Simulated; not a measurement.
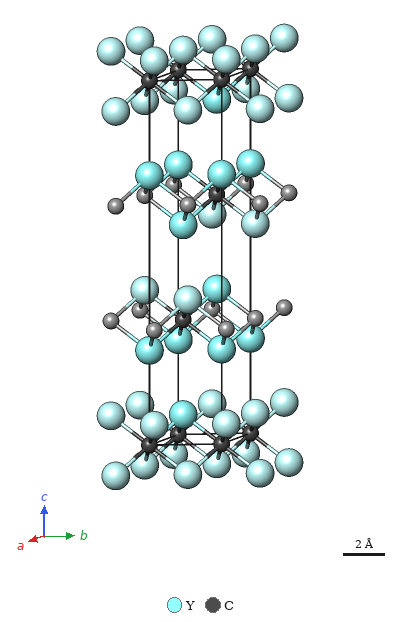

Figure 1. The input geometry (ball-and-stick view of the cell 3 times as large as that of the calculation, set on its symmetry axes, seen slightly off an axis; neighbours outside the cell are drawn fainter). Near neighbours in the crystal (not all of them lie inside the picture): Y has 3 C at 2.49 Å; C has 6 Y at 2.49 Å.

Single-point calculation of Y$_{2}$C

System: Y$_{2}$C (3 atoms in the cell).
Method: DFT, r2SCAN, plane waves, PAW, no spin polarisation.

The structure derives from a Materials Project entry.

### The input
```yaml
crystal:
  lattice:
    - [1.808897851, 1.0443676612, 6.1326198095]
    - [-1.808897851, 1.0443676612, 6.1326198095]
    - [0.0, -2.0887353224, 6.1326198095]
  atoms:
    - { symbol: "Y", position: [0.7399162941, 0.7399162941, 0.7399162941] }
    - { symbol: "Y", position: [0.2600837059, 0.2600837059, 0.2600837059] }
    - { symbol: C, position: [0.0, 0.0, 0.0] }
basis:
  ecutwfc: 500
kpoints:
  mp_grid: { grid: [15, 15, 15] }
hamiltonian:
  xc: r2scan
scf:
  occupations: { method: gaussian, width: 0.1 }
  mixing: { algorithm: msr1, beta: 0.1, ndim: 4 }
output:
  forces: true
  eigenvalues: true
  stress: true
```

Hardware: 1 thread of an Arm (aarch64) CPU, shared host.

Launched with:
```bash
dft run input.yaml --threads 1 --pin off --max-ram 1331MiB --backend cpu --events-out ev --progress --plain --runs-dir out
```

### Output
```
basis.fft_grid_basis auto: the FFT boxes are laid along the combinations [[1, 0, -1], [0, 1, -1], [0, 0, 1]] of the cell's own vectors, 3.618, 3.618 and 6.479 Å long. The dense box has 27×27×48 points. Along the cell's own vectors, as sized, it would have 48×48×48, 3.16 times as many. Of the 12 symmetry operations that the crystal satisfies within crystal.symmetry.tolerance (time reversal apart; of a slab, those that keep its plane) the dense box along the cell's own vectors carries 12, and the one as laid loses 8 of those. basis.fft_grid_basis: typed keeps the cell's own vectors: state it where this run's energies or levels are differenced outside the engine with another run's, or held beside a run that keeps those vectors.
Engine: dft, aarch64-unknown-linux-gnu
Pseudopotentials: kind: paw
Pseudopotential: Y, paw, valence charge 11, recommended cutoff 500 eV (meta_gga), Y.paw
Pseudopotential: C, paw, valence charge 4, recommended cutoff 500 eV (meta_gga), C.paw
Functional definition: r2SCAN
  parameter k0 = 0.174
  parameter k1 = 0.065
  parameter a1 = 4.9479
  exchange = r2scan_x(k0 = k0, k1 = k1, a1 = a1)
  correlation = r2scan_c
Crystal: 3 atoms, lattice volume = 69.513 Å³
Basis set: ecut = 500 eV, 1775 PW (Γ), FFT grids on a1−a3, a2−a3, a3, exchange–correlation on 108×108×192 points (64 copies of the dense FFT grid, shifted against one another)
Bands: 17, of which v1, the nominal top of the filled ones, is band 13 counted from 1 (12 counted from 0)
Symmetry: 12 space group operations
Space group: R-3m (ITA 166), of the structure as read, at distance tolerance 4.1e-5 Å
k-points: 344 of 3375
Non-local potential: Y, projectors of the file, l = 0: 3, l = 1: 2, l = 2: 2, l = 3: 1
Non-local potential: C, projectors of the file, l = 0: 2, l = 1: 2, l = 2: 1
PAW form: soft (Blöchl's): semilocal exchange-correlation on the pseudo side does not see the compensation charge
PAW frozen core: Y, regenerated for the run's functional (the file was generated under x = pbe(κ = 0.804, μ = 0.2195149727645171), c = pbe(β = 0.06672455060314922))
PAW frozen core: C, regenerated for the run's functional (the file was generated under x = pbe(κ = 0.804, μ = 0.2195149727645171), c = pbe(β = 0.06672455060314922))
PAW one-centre angular grid: Y, 590 points (default); XC on 160 Gauss nodes
PAW one-centre angular grid: C, 302 points (default); XC on 239 of its mesh's 2573 points in the sphere
Initial density: superposition of atomic densities (neutral atoms: chi_scale 0, normalization atom), corrected by the library's trained network
Initial wavefunctions: pseudopotential atomic-orbital guess
Functional: x = r2scan, c = r2scan; τ floored in thin density (d = 2e-4 eV/Å³)
SCF iter   1: F=—  HF=-7972.314517 eV  |F-HF|=—  |Δ(HF+E_count)|=         —  Δρ=7.03e-3  dr2=4.79e-2  dr2_τ=9.71e-2  ethr=1.77e-3  ⟨swp⟩=4.6  Hψ=27294  notcnv=0
preconditioner: auto → Kerker (q_TF=auto, 2.316 Å⁻¹)  [metal: Δε(μ)=0.007 eV  Ē_g=5.520 eV  σ=0.100 eV  W_gap=0.04  n_scr=16 (ndim 4)  ℏωp=14.1 eV  f_vac=0.000  D(μ)=2.57/eV (n_scr^D=22)]
SCF iter   2: F=—  HF=-7972.395298 eV  |F-HF|=—  |Δ(HF+E_count)|=   8.08e-2  Δρ=7.46e-3  dr2=5.71e-2  dr2_τ=4.16e-4  ethr=1.84e-4  ⟨swp⟩=2.0  Hψ=11774  notcnv=0
SCF iter   3: F=—  HF=-7972.392784 eV  |F-HF|=—  |Δ(HF+E_count)|=   2.51e-3  Δρ=5.35e-3  dr2=2.92e-2  dr2_τ=2.82e-4  ethr=1.84e-4  ⟨swp⟩=1.0  Hψ=5848  notcnv=0
SCF iter   4: F=—  HF=-7972.391835 eV  |F-HF|=—  |Δ(HF+E_count)|=   9.48e-4  Δρ=2.80e-3  dr2=1.01e-2  dr2_τ=3.73e-4  ethr=1.12e-4  ⟨swp⟩=1.0  Hψ=5848  notcnv=0
SCF iter   5: F=—  HF=-7972.391726 eV  |F-HF|=—  |Δ(HF+E_count)|=   1.10e-4  Δρ=2.80e-3  dr2=9.47e-3  dr2_τ=3.49e-4  ethr=3.87e-5  ⟨swp⟩=1.0  Hψ=5848  notcnv=0
SCF iter   6: F=—  HF=-7972.391387 eV  |F-HF|=—  |Δ(HF+E_count)|=   3.39e-4  Δρ=6.31e-4  dr2=7.13e-4  dr2_τ=4.09e-5  ethr=3.64e-5  ⟨swp⟩=2.0  Hψ=7436  notcnv=0
SCF iter   7: F=—  HF=-7972.391504 eV  |F-HF|=—  |Δ(HF+E_count)|=   1.17e-4  Δρ=3.38e-4  dr2=1.59e-4  dr2_τ=5.75e-6  ethr=2.74e-6  ⟨swp⟩=2.2  Hψ=7847  notcnv=0
SCF iter   8: F=—  HF=-7972.391524 eV  |F-HF|=—  |Δ(HF+E_count)|=   2.04e-5  Δρ=6.69e-5  dr2=6.80e-6  dr2_τ=5.82e-7  ethr=6.11e-7  ⟨swp⟩=2.1  Hψ=7912  notcnv=0
SCF iter   9: F=—  HF=-7972.391526 eV  |F-HF|=—  |Δ(HF+E_count)|=   2.39e-6  Δρ=1.33e-5  dr2=1.83e-7  dr2_τ=6.95e-9  ethr=2.62e-8  ⟨swp⟩=2.0  Hψ=7623  notcnv=0
SCF iter  10: F=-7972.391527 eV  HF=-7972.391526 eV  |F-HF|=8.59e-9  |Δ(HF+E_count)|=   5.15e-8  Δρ=3.98e-6  dr2=1.24e-8  dr2_τ=2.92e-10  ethr=3.85e-10  ⟨swp⟩=5.1  Hψ=25016  notcnv=0
SCF 1 converged in 10 iterations: F = -7972.391527 eV  dr2 = 1.24e-8
  greatest PAW one-centre occupation: 0.996 electrons in one spin orbital (limit 2), on the Y atom at site 1 (counted from 0), in its partial waves of l = 0
```

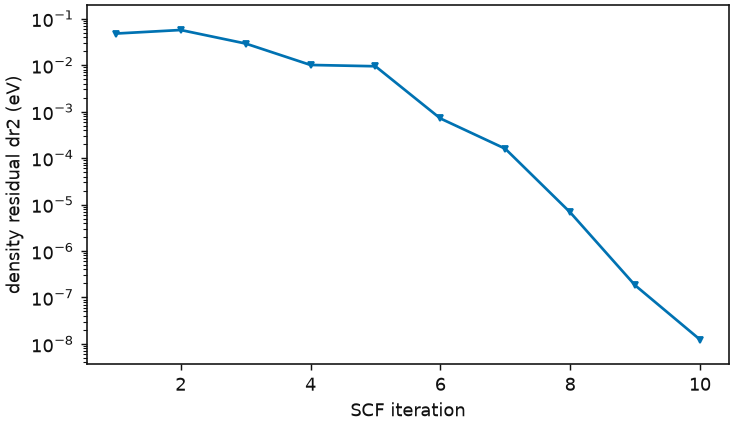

Figure 2. Convergence of the self-consistent field: density residual dr2 against the SCF iteration. The residual falls almost steadily, with no more than small rises.

```
SCF converged after 10 iterations
Free energy (F): -7972.391527 eV
Harris-Foulkes:  -7972.391526 eV  (|F-HF|=8.59e-9)
Internal energy: -7972.378286 eV  (E = F + TS)
E sigma→0 (E₀):  -7972.384906 eV
Entropy (-TS):   -0.013240 eV (-4.413 meV/atom)
Fermi energy:    9.609477 eV
--- Per-component energies (eV) ---
  E_band       = -234.555850
  E_kinetic    = 696.843599
  E_local      = -1437.715773  (includes V_loc(G=0)·N_el)
  E_nonlocal   = 125.086033
  E_hartree    = 484.112664
  E_xc         = -383.900442
  E_vxc        = -509.661155  (∫ρ·V_xc dr)
  E_paw        = -5783.342923  (= ΣΔE_a)
  E_vpaw       = -104.788473  (= ΣTr[D̂ρ^β])
  E_aug_tail   = 0.000010  (compensation charges beyond the density's cutoff)
  E_vtau       = 27.453440  (kinetic-family band-sum trace: ∫τ·v_τ [+ j·A + Jᵃ·Aᵃ] dr)
  E_ewald      = -1673.128772
  E_core_change = -0.332681  (= ΣΔE_core)
  E_smearing   = -0.013240  (= −TS)
  E_closure    = 0.000000  (closes the sum)
  Σ components = -7972.391527   (vs F -7972.391527, Δ=0.00e0)
--- Forces (eV/Å), atoms counted from 1 ---
  atom   1  Y      0.00000000     0.00000000     0.00313053
  atom   2  Y      0.00000000    -0.00000000    -0.00313053
  atom   3  C      0.00000000     0.00000000     0.00000000
  max |Σ_I F_I| component: 4.34e-19 eV/Å
--- Stress (GPa, compression-positive) ---
       -0.000242       0.000000      -0.000000
        0.000000      -0.000242       0.000000
       -0.000000       0.000000      -0.017684
  P = ⅓ Tr σ = -0.0061 GPa (-0.061 kbar)
--- Band table (eV; the first three rows and the last of 344) ---
  k-point 0: bands = ["-34.0976", "-34.0231", "-13.7860", "-13.2644", "-13.2644", "-13.1959", "-13.1959", "-13.1689", "-0.3573", "6.0620", "7.4376", "8.0671", "8.0671", "11.9060", "11.9060", "11.9616", "13.6834"]
  k-point 1: bands = ["-34.0950", "-34.0219", "-13.7783", "-13.2882", "-13.2708", "-13.2150", "-13.1986", "-13.1688", "-0.3213", "6.1431", "7.2620", "8.0855", "8.2333", "11.7278", "11.9683", "12.0064", "13.1022"]
  k-point 2: bands = ["-34.0874", "-34.0189", "-13.7571", "-13.3516", "-13.2886", "-13.2674", "-13.2067", "-13.1725", "-0.2238", "6.3745", "6.9907", "8.1320", "8.4686", "11.2991", "12.1406", "12.1458", "12.4320"]
  k-point 343: bands = ["-34.0871", "-34.0300", "-13.6794", "-13.3119", "-13.2640", "-13.2526", "-13.2178", "-13.2057", "-0.2224", "5.5350", "7.9995", "8.1315", "8.7363", "10.7897", "11.7975", "12.1728", "13.2183"]
```

### Results in brief

- outcome: converged
- space group (tolerance 0.01 Å): R-3m (166)
- electrons treated: 26
- free energy: −7972.3915 eV
- Fermi energy: 9.609 eV
- gap on the k-point mesh: none (metallic)
- pressure: −0.01 GPa
- largest force (length of the vector): 0.003 eV/Å
- wall time: 60 s
- peak memory: 0.79 GiB

### Remarks

Settings chosen away from the usual ones: scf.mixing.algorithm set to msr1; scf.mixing.beta set to 0.1; scf.mixing.ndim set to 4.
